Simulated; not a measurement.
## Screening in MgF2 (Sellaite)

How strongly does MgF2 (Sellaite) screen? Routes: perturbation theory, a sum over states and the RPA step of G0W0.

Method: linear response on PBE, plane waves, PAW.

## Step 1: The structure

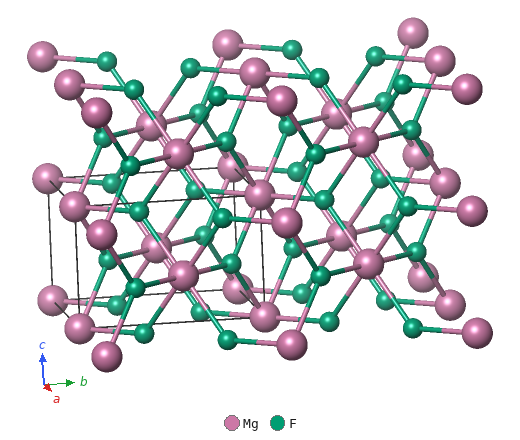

Start, viewed slightly off an axis; magnesium pink, fluorine teal. 2×2×2 cells are drawn. Some periodic images of atoms are drawn too.

As a file:

```cif
data_structure
_symmetry_space_group_name_H-M 'P 1'
_symmetry_Int_Tables_number 1
_cell_length_a 4.6250
_cell_length_b 4.6250
_cell_length_c 3.0520
_cell_angle_alpha 90.000
_cell_angle_beta 90.000
_cell_angle_gamma 90.000
_cell_volume 65.28
loop_
_atom_site_label
_atom_site_type_symbol
_atom_site_fract_x
_atom_site_fract_y
_atom_site_fract_z
_atom_site_occupancy
Mg1 Mg 0.00000 0.00000 0.00000 1
Mg2 Mg 0.50000 0.50000 0.50000 1
F3 F 0.30300 0.30300 0.00000 1
F4 F 0.19700 0.80300 0.50000 1
F5 F 0.69700 0.69700 0.00000 1
F6 F 0.80300 0.19700 0.50000 1
```

The cell and positions come from the Crystallography Open Database and are kept as given unless a step says otherwise. The default PAW set here is soft_2. Its files were made with PBE.

## Step 2: Response to a homogeneous field

ε∞ sets how strongly the crystal screens. Perturbation theory gives it with local fields and without a sum over empty bands.

This step: dielectric response by perturbation theory, PBE, plane waves, PAW.

input.yaml reads:

```yaml
crystal:
  lattice:
    - [4.625, 0.0, 0.0]
    - [0.0, 4.625, 0.0]
    - [0.0, 0.0, 3.052]
  atoms:
    - { symbol: Mg, position: [0.0, 0.0, 0.0] }
    - { symbol: Mg, position: [0.5, 0.5, 0.5] }
    - { symbol: F, position: [0.303, 0.303, 0.0] }
    - { symbol: F, position: [0.197, 0.803, 0.5] }
    - { symbol: F, position: [0.697, 0.697, 0.0] }
    - { symbol: F, position: [0.803, 0.197, 0.5] }
kpoints:
  mp_grid: { grid: [4, 4, 8] }
hamiltonian:
  xc: pbe
scf:
  occupations: { method: fixed }
dielectric: {}
```

On the command line:

```
$ dft run input.yaml --threads 3 --pin off --max-ram 92160MiB --backend cuda --events-out ev --progress --plain --runs-dir out --devices 1 --max-vram 13GiB
```

Numbers of over 12 decimals in the logs are rounded to 6 here.

What it wrote:

```text
GPUs: using 1 of 1 available (devices: 1).
Engine: dft, x86_64-unknown-linux-gnu
Pseudopotentials: kind: paw
Pseudopotential: Mg, paw, valence charge 10, recommended cutoff 420 eV (normal), Mg.paw
Pseudopotential: F, paw, valence charge 7, recommended cutoff 420 eV (normal), F.paw
Functional definition: PBE
  parameter kappa = 0.804
  parameter beta = 0.066725
  exchange = pbe_x(kappa = kappa, mu = beta*pi^2/3)
  correlation = pbe_c(beta = beta)
device memory: the entry about to start is reckoned to put 1.7 GiB on a device that reports 53.8 GiB free (of which the cap on the GPU budget leaves the run 13.0 GiB)
GPU FFT provider: cuFFT
GPU libraries: cuBLAS 13.8.2, cuFFT 12.4.0, cuSOLVER 12.3.4
Crystal: 6 atoms, lattice volume = 65.284 Å³
Basis set: ecut = 420 eV, 1259 PW (Γ), exchange–correlation on 64×64×48 points (8 copies of the dense FFT grid, shifted against one another)
Bands: 30, of which v1, the nominal top of the filled ones, is band 24 counted from 1 (23 counted from 0)
Symmetry: 16 space group operations
k-points: 54 of 128 (irreducible under 2 space group operations, time reversal used)
Non-local potential: Mg, projectors of the file, l = 0: 3, l = 1: 2, l = 2: 1
Non-local potential: F, projectors of the file, l = 0: 2, l = 1: 2, l = 2: 1
PAW form: soft (Blöchl's): semilocal exchange-correlation on the pseudo side does not see the compensation charge
PAW one-centre angular grid: Mg, 110 points (default); XC on 64 Gauss nodes
PAW one-centre angular grid: F, 110 points (default); XC on 64 Gauss nodes
Initial density: superposition of atomic densities (neutral atoms: chi_scale 0, normalization atom), corrected by the library's trained network
Initial wavefunctions: pseudopotential atomic-orbital guess
GPU buffer pool allocated for 24576 grid points (all kernels)
GPU transforms: local potential and band sums: pruned to the plane-wave sphere, on 32×32×24
Functional: x = pbe(κ = 0.804, μ = 0.219515), c = pbe(β = 0.066725)
SCF iter   1: F=—  HF=-7091.069278 eV  |F-HF|=—  |Δ(HF+E_count)|=         —  Δρ=6.76e-4  dr2=1.86e-4  ethr=1.77e-3  ⟨swp⟩=4.3  Hψ=6660  notcnv=0  defer=196
preconditioner: auto → Resta (q_TF=auto, 2.592 Å⁻¹)  ε∞=2.7  [insulator: Δε(μ)=7.128 eV  Ē_g=19.745 eV  n_scr=18 (ndim 8)  ℏωp=26.0 eV  f_vac=0.092  ε∞_Penn≈2.7]
SCF iter   2: F=—  HF=-7091.069528 eV  |F-HF|=—  |Δ(HF+E_count)|=   2.50e-4  Δρ=3.86e-4  dr2=7.57e-5  ethr=3.87e-7  ⟨swp⟩=2.1  Hψ=3433  notcnv=0  defer=213
SCF iter   3: F=—  HF=-7091.069789 eV  |F-HF|=—  |Δ(HF+E_count)|=   2.61e-4  Δρ=1.36e-4  dr2=8.49e-6  ethr=1.58e-7  ⟨swp⟩=2.0  Hψ=2384  notcnv=0  defer=213
SCF iter   4: F=—  HF=-7091.069954 eV  |F-HF|=—  |Δ(HF+E_count)|=   1.64e-4  Δρ=3.70e-5  dr2=6.85e-7  ethr=1.77e-8  ⟨swp⟩=2.0  Hψ=2354  notcnv=0  defer=142
SCF iter   5: F=—  HF=-7091.069954 eV  |F-HF|=—  |Δ(HF+E_count)|=   8.23e-7  Δρ=1.17e-5  dr2=4.90e-8  ethr=1.43e-9  ⟨swp⟩=2.1  Hψ=2219  notcnv=0  defer=146
SCF iter   6: F=—  HF=-7091.069955 eV  |F-HF|=—  |Δ(HF+E_count)|=   1.68e-7  Δρ=2.00e-6  dr2=1.61e-9  ethr=1.02e-10  ⟨swp⟩=2.0  Hψ=2370  notcnv=0  defer=146
SCF iter   7: F=-7091.069955 eV  HF=-7091.069955 eV  |F-HF|=8.91e-11  |Δ(HF+E_count)|=   2.06e-9  Δρ=3.64e-7  dr2=6.47e-11  ethr=1.00e-12  ⟨swp⟩=7.0  Hψ=7109  notcnv=0
SCF 1 converged in 7 iterations: F = -7091.069955 eV  dr2 = 6.47e-11
  greatest PAW one-centre occupation: 1.000 electrons in one spin orbital (limit 2), on the Mg atom at site 1 (counted from 0), in its partial waves of l = 0
the response reads at least the filled bands of the reference SCF and the lowest empty band at each k-point, and that SCF's band table does not vouch for those bands. The notice of the band table in this run's record says why
device memory: the entry about to start is reckoned to put 0.1 GiB on a device that reports 53.4 GiB free (of which the cap on the GPU budget leaves the run 13.0 GiB)
device memory: the entry about to start is reckoned to put 1.0 GiB on a device that reports 53.4 GiB free (of which the cap on the GPU budget leaves the run 13.0 GiB)
DFPT response loops at Γ: preconditioner auto → none (the input reference at scf.mixing.eps_inf says where Resta's filter doesn't serve); β = 0.50; Broyden in place of MSR1
SCF converged after 7 iterations
Free energy (F): -7091.069955 eV
Harris-Foulkes:  -7091.069955 eV  (|F-HF|=8.91e-11)
Internal energy: -7091.069955 eV  (E = F + TS)
E sigma→0 (E₀):  -7091.069955 eV
Fermi energy:    2.439498 eV
--- Per-component energies (eV) ---
  E_band       = -818.080889
  E_kinetic    = 987.651930
  E_local      = -5308.390777  (includes V_loc(G=0)·N_el)
  E_nonlocal   = 483.932158
  E_hartree    = 1914.121864
  E_xc         = -380.943788
  E_vxc        = -488.813823  (∫ρ·V_xc dr)
  E_paw        = -1387.884866  (= ΣΔE_a)
  E_vpaw       = -320.712478  (= ΣTr[D̂ρ^β])
  E_aug_tail   = 0.008348  (compensation charges beyond the density's cutoff)
  E_ewald      = -3399.564823
  E_smearing   = -0.000000  (= −TS)
  E_closure    = 0.000000  (closes the sum)
  Σ components = -7091.069955   (vs F -7091.069955, Δ=0.00e0)
--- Band table (eV; the first three rows and the last of 54) ---
  k-point 0: bands = [... 20 lower, 1.7170, 2.1202, 2.1202, 2.4395, 9.5740, 14.7306, 14.7306, 16.2106, ... 2 higher]
  k-point 1: bands = [... 20 lower, 1.4261, 2.0684, 2.0684, 2.3640, 10.0388, 15.0815, 15.0815, 16.4123, ... 2 higher]
  k-point 2: bands = [... 20 lower, 0.8413, 1.9213, 1.9213, 2.1364, 11.2086, 15.9630, 15.9630, 16.5133, ... 2 higher]
  k-point 53: bands = [... 20 lower, 1.8322, 1.8322, 1.9617, 1.9617, 15.7851, 15.7851, 15.7921, 15.7921, ... 2 higher]
--- Dielectric response (ions clamped): 2 representative field directions + reference, on 54 of 128 k-points (Σ response iterations 13) ---
  k mesh reduced under 2 symmetry operations, with k and −k counted as one. Each operation leaves every solved perturbation unchanged. A smaller set is not considered because the run solves the response to a homogeneous field
  ε∞ (high-frequency dielectric tensor):
        2.004831    -0.000000     0.000000
       -0.000000     2.004831     0.000000
        0.000000     0.000000     2.042726
  Born effective charges Z* (e; rows j = field, columns β = displacement):
    site 0:
         1.98082    0.04413    0.00000
         0.04413    1.98082    0.00000
         0.00000    0.00000    2.07538
    site 1:
         1.98082   -0.04413    0.00000
        -0.04413    1.98082    0.00000
         0.00000    0.00000    2.07538
    site 2:
        -0.99041   -0.21056    0.00000
        -0.21056   -0.99041    0.00000
         0.00000    0.00000   -1.03769
    site 3:
        -0.99041    0.21056    0.00000
         0.21056   -0.99041    0.00000
         0.00000    0.00000   -1.03769
    site 4:
        -0.99041   -0.21056    0.00000
        -0.21056   -0.99041    0.00000
         0.00000    0.00000   -1.03769
    site 5:
        -0.99041    0.21056    0.00000
         0.21056   -0.99041    0.00000
         0.00000    0.00000   -1.03769
  Z* charge neutrality: 3.165e-5 e pre-enforcement
  k-mesh period / interband length: 18.5 Å / 0.86 Å = 21.49 at k = (0.0000, 0.0000, 0.0000), direct gap 7.134 eV — 14 or more, which is no proof of convergence
```

The job ended after 14 s (1 × NVIDIA H100 80GB HBM3 (shared by 6 runs) with 3 threads of AMD EPYC 7R13 (Zen 3), shared host; peak memory 1.1 GiB).

The column dr2 measures how far the density is from self-consistency, as an energy; F and HF (Harris–Foulkes) agree once it is small.

One over ε∞ averages 0.50, above the quarter of exact exchange in PBE0, which should therefore fall short.

High-frequency dielectric tensor:

```
2.00 0.00 0.00
0.00 2.00 0.00
0.00 0.00 2.04
```

Born effective charge (e), principal values of the symmetric part by kind of site:

| atom | atoms with these values | low | middle | high | mean |
| --- | --- | --- | --- | --- | --- |
| Mg1 | 2 | 1.94 | 2.02 | 2.08 | 2.01 |
| F3 | 4 | -1.20 | -1.04 | -0.78 | -1.01 |

In full for F3:

```
-0.99 -0.21  0.00
-0.21 -0.99  0.00
 0.00  0.00 -1.04
```

## Step 3: Independent-particle spectrum

The independent-particle spectrum shows where the oscillator strength lies, before excitons and local fields.

This step: independent-particle optics on PBE, plane waves, PAW.

Changes to input.yaml since step 2:

```diff
@@ -13,3 +13,3 @@
 kpoints:
-  mp_grid: { grid: [4, 4, 8] }
+  mp_grid: { grid: [6, 6, 8] }
 hamiltonian:
@@ -18,2 +18,4 @@
   occupations: { method: fixed }
-dielectric: {}
+  n_extra_bands: 44
+output:
+  optics: { e_range: [0, 25], de: 0.1, sigma: 0.2 }
```

What it wrote:

```text
[...]
GPUs: using 1 of 1 available (devices: 1).
[...]
GPU FFT provider: cuFFT
GPU libraries: cuBLAS 13.8.2, cuFFT 12.4.0, cuSOLVER 12.3.4
Crystal: 6 atoms, lattice volume = 65.284 Å³
Basis set: ecut = 420 eV, 1259 PW (Γ)
Bands: 68, of which v1, the nominal top of the filled ones, is band 24 counted from 1 (23 counted from 0)
[... 1 set-up line as in the run before ...]
[...]
k-points: 50 of 288
[...]
GPU buffer pool allocated for 24576 grid points (all kernels)
[...]
SCF iter   1: F=—  HF=-7091.069489 eV  |F-HF|=—  |Δ(HF+E_count)|=         —  Δρ=6.76e-4  dr2=1.74e-4  ethr=1.77e-3  ⟨swp⟩=4.4  Hψ=12139  notcnv=0  defer=2041
[...]
SCF iter   8: F=-7091.070097 eV  HF=-7091.070097 eV  |F-HF|=0.00e0  |Δ(HF+E_count)|=  4.55e-11  Δρ=2.25e-8  dr2=1.97e-13  ethr=1.00e-12  ⟨swp⟩=12.7  Hψ=23966  notcnv=0
SCF 1 converged in 8 iterations: F = -7091.070097 eV  dr2 = 1.97e-13
[...]
Optics k sum: 0 of 50 k-points
Optics k sum: 3 of 50 k-points
[...]
Optics k sum: 50 of 50 k-points
[...]
SCF converged after 8 iterations
Free energy (F): -7091.070097 eV
[...]
Internal energy: -7091.070097 eV  (E = F + TS)
E sigma→0 (E₀):  -7091.070097 eV
Fermi energy:    2.439494 eV
[...]
--- Band table (eV; the first three rows and the last of 50) ---
  k-point 0: bands = [... 20 lower, 1.7170, 2.1201, 2.1201, 2.4395, 9.5742, 14.7310, 14.7310, 16.2111, ... 40 higher]
  k-point 1: bands = [... 20 lower, 1.4261, 2.0684, 2.0684, 2.3640, 10.0390, 15.0820, 15.0820, 16.4127, ... 40 higher]
  k-point 2: bands = [... 20 lower, 0.8413, 1.9213, 1.9213, 2.1364, 11.2088, 15.9635, 15.9635, 16.5136, ... 40 higher]
  k-point 49: bands = [... 20 lower, 1.8322, 1.8322, 1.9617, 1.9617, 15.7851, 15.7851, 15.7922, 15.7922, ... 40 higher]
```

It took 21 s on 1 × NVIDIA H100 80GB HBM3 (shared by 6 runs) with 3 threads; peak memory 1.6 GiB; 39 s of CPU time.

This step gave:

* ε∞ without local fields (xx, yy, zz): 2.037, 2.037, 2.079
* electrons in the f-sum (xx, yy, zz): 22.35, 22.35, 22.46
* bands in the explicit sum (the static value is completed to all bands): 68

The sum gives ε∞ = 2.04 and 2.08 without local fields.

The ε₂ has structure finer than the step of the table below, so its rows give means over 1 eV, whole bins alone (the curve runs from 0 to 25 eV). Peaks (eV: height): xx=yy 14.2: 1.37, 19.3: 2.36; zz 13.6: 1.79, 15.8: 2.09, 19.5: 2.41.

Independent particles, no local fields, Gaussian width 0.2 eV. Table of ε₂ by photon energy; means over each step:

| photon energy (eV) | xx=yy | zz |
| --- | --- | --- |
| 6 | 0 | 0 |
| 7 | 0.0151 | 1.5e-4 |
| 8 | 0.394 | 0.237 |
| 9 | 0.621 | 0.642 |
| 10 | 0.734 | 0.818 |
| 11 | 0.826 | 0.953 |
| 12 | 0.959 | 1.12 |
| 13 | 1.09 | 1.43 |
| 14 | 1.26 | 1.67 |
| 15 | 0.996 | 1.44 |
| 16 | 1.08 | 1.66 |
| 17 | 2.05 | 1.47 |
| 18 | 2.27 | 1.61 |
| 19 | 2.30 | 2.25 |
| 20 | 1.71 | 1.90 |
| 21 | 1.23 | 1.27 |
| 22 | 0.894 | 0.884 |
| 23 | 0.710 | 0.713 |
| 24 | 0.544 | 0.654 |

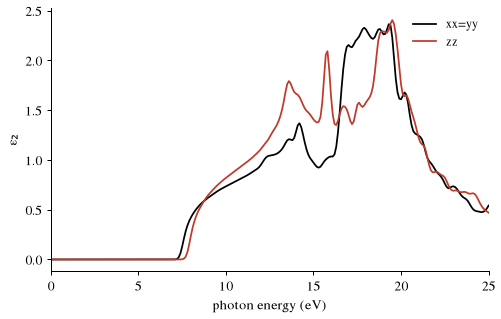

ε₂, plotted against photon energy.

Independent particles, no local fields, Gaussian width 0.2 eV. Table of loss function by photon energy; read off at these points:

| photon energy (eV) | xx=yy | zz |
| --- | --- | --- |
| 6.0 | 0 | 0 |
| 8.0 | 0.0604 | 0.0296 |
| 10.0 | 0.120 | 0.114 |
| 12.0 | 0.155 | 0.153 |
| 14.0 | 0.215 | 0.263 |
| 14.4 | 0.270 | 0.286 |
| 16.0 | 0.170 | 0.401 |
| 18.0 | 0.313 | 0.317 |
| 20.0 | 0.595 | 0.566 |
| 22.0 | 1.04 | 1.02 |
| 22.6 | 1.13 | 1.12 |
| 24.0 | 1.08 | 1.03 |
| 24.5 | 0.821 | 1.18 |

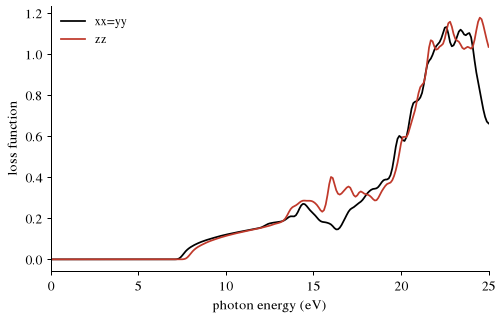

Loss function against photon energy.

Independent particles, no local fields, Gaussian width 0.2 eV. Table of ε₁ by photon energy:

| photon energy (eV) | xx=yy | zz |
| --- | --- | --- |
| 0 | 1.98 | 2.02 |
| 2 | 2.00 | 2.04 |
| 4 | 2.06 | 2.10 |
| 6 | 2.21 | 2.25 |
| 8 | 2.61 | 2.83 |
| 10 | 2.36 | 2.55 |
| 12 | 2.29 | 2.45 |
| 14 | 2.08 | 1.88 |
| 16 | 2.24 | 1.18 |
| 18 | 1.43 | 1.58 |
| 20 | 0.338 | 0.116 |
| 22 | 0.259 | 0.293 |
| 24 | 0.457 | 0.454 |

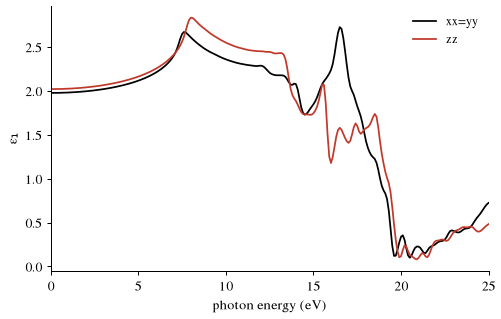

ε₁, plotted against photon energy.

## Step 4: RPA screening from the G0W0 run

Now the one-shot GW correction: screening in the RPA, then the self-energy of the levels asked for.

This step: G0W0 on PBE, plane waves, PAW.

input.yaml, the sections that differ from step 3:

```yaml
kpoints:
  mp_grid: { grid: [4, 4, 6] }
scf:
  occupations: { method: fixed }
gw:
  n_empty_bands: 419
  ecut_chi: 200.0
  qp_bands: [v2, c2]
  qp_kpoints: band_edges
  screening: { model: contour_deformation }
# crystal, hamiltonian: as in step 3
# output: removed
```

What it wrote:

```text
GPUs: using 1 of 1 available (devices: 1).
[...]
GPU FFT provider: cuFFT
GPU libraries: cuBLAS 13.8.2, cuFFT 12.4.0, cuSOLVER 12.3.4
Crystal: 6 atoms, lattice volume = 65.284 Å³
Basis set: ecut = 420 eV, 1259 PW (Γ)
Bands: 30, of which v1, the nominal top of the filled ones, is band 24 counted from 1 (23 counted from 0)
[... 1 set-up line as in the run before ...]
[...]
k-points: 24 of 96
[...]
1    26     15.3341    -6.1629    -3.5337   -11.4038  0.8845    17.0563    17.0413  root
[...]
23    23      1.9617   -31.9679     5.1531   -23.9432  0.8156    -0.9791    -0.9099  root
    23    24      1.9617   -31.9679     5.1531   -23.9432  0.8156    -0.9791    -0.9099  root
    23    25     15.7851    -7.2288    -3.8144   -13.0602  0.8854    17.8230    17.8021  root
    23    26     15.7851    -7.2288    -3.8144   -13.0602  0.8854    17.8230    17.8021  root
[key lines of the parts left out:]
SCF converged after 6 iterations
Free energy (F): -7091.070335 eV
Fermi energy:    2.439549 eV
```

Elapsed: 42 s, on 1 × NVIDIA H100 80GB HBM3 (shared by 6 runs) with 3 threads; peak memory 2.1 GiB.

This step gave:

```
bands summed                                 : 443
RPA ε∞ on this mesh (eigenvalues)            : 1.928, 1.928, 1.959
plane waves in the screening matrix          : 431
G0W0 gap on the mesh                         : 11.44 eV
k of the valence top                         : 0, 0, 0
k of the conduction bottom                   : 0, 0, 0
starting gap on the mesh                     : 7.135 eV
least direct G0W0 gap on the computed points : 11.44 eV
```

The gap on the mesh goes from 7.13 eV to 11.44 eV, a correction of +4.30 eV. Between the two edge states, bare exchange in place of the xc potential would open the gap by 12.67 eV, and correlation takes back 8.36 eV.

Mean over the mesh in bins of 0.25 1/Å. Table of static inverse dielectric function, diagonal by length of q+G:

| length of q+G (Å⁻¹) | static inverse dielectric function, diagonal |
| --- | --- |
| 0.34 | 0.526 |
| 1.03 | 0.598 |
| 1.77 | 0.701 |
| 2.49 | 0.792 |
| 3.24 | 0.865 |
| 4.25 | 0.919 |
| 5.00 | 0.944 |
| 5.76 | 0.962 |
| 6.51 | 0.976 |
| 7.19 | 0.984 |

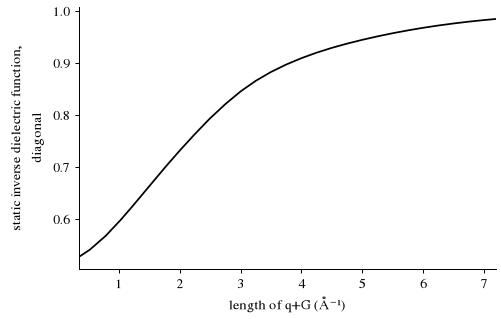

Static inverse dielectric function, diagonal against length of q+G.

## Step 5: The values together

Times are wall times on 1 × NVIDIA H100 80GB HBM3 (shared by 6 runs) with 3 threads of AMD EPYC 7R13 (Zen 3), shared host. The host was busy with other work, so they are no guide to cost.

| method | mesh | ε∞, low | middle | high | mean | time |
| --- | --- | --- | --- | --- | --- | --- |
| perturbation theory (local fields and xc kernel) | 4×4×8 | 2.00 | 2.00 | 2.04 | 2.02 | 14 s |
| sum over states (no local fields) | 6×6×8 | 2.04 | 2.04 | 2.08 | 2.05 | 21 s |
| RPA with local fields, on the GW mesh | 4×4×6 | 1.93 | 1.93 | 1.96 | 1.94 | 42 s |

## Step 6: Results

```json
{
  "perturbation theory (local fields and xc kernel)": "2.00, 2.00, 2.04",
  "sum over states (no local fields)": "2.04, 2.04, 2.08",
  "RPA with local fields, on the GW mesh": "1.93, 1.93, 1.96"
}
```

**Reading.** Mean Born effective charge: Mg1 2.01, F3 -1.01 e. Distinct peaks of the ε₂ (xx=yy) stand at 14.2 and 19.3 eV; the one at 19.3 eV is strongest. The loss function (xx=yy) has its highest peak at 22.6 eV. The sum without local fields gives 2.05 in the mean against 2.02 by perturbation theory; local fields lower ε∞ and the xc kernel gives part of it back, though the sum also carries the error of its own mesh. The RPA values on the 4×4×6 mesh average 0.96 times those of perturbation theory (means 1.94 and 2.02). Without the xc kernel RPA should lie a little lower, as the mean does. PBE usually puts the gap too low, which tends to raise ε∞. Ions are clamped, so the lattice part of the static constant is not in these numbers.

[Paths, hosts, dates, memory and timing lines, banners, echoed tables and standing remarks are left out of the program output.]

[Logs are printed without paths, hosts, clocks, repeated set-up lines and the standing remarks that a program may print on its own settings, such as how far it seeks lower states.]

[Runs of the session that timed out or met a known fault of the program may be left out.]

[Cells called generated may have been cut or substituted from an entry of the Crystallography Open Database or the Materials Project.]

[Hosts, paths, dates, database ids (printed as entryN), source tags and the programs' standing remarks are cut or masked in the printed files.]
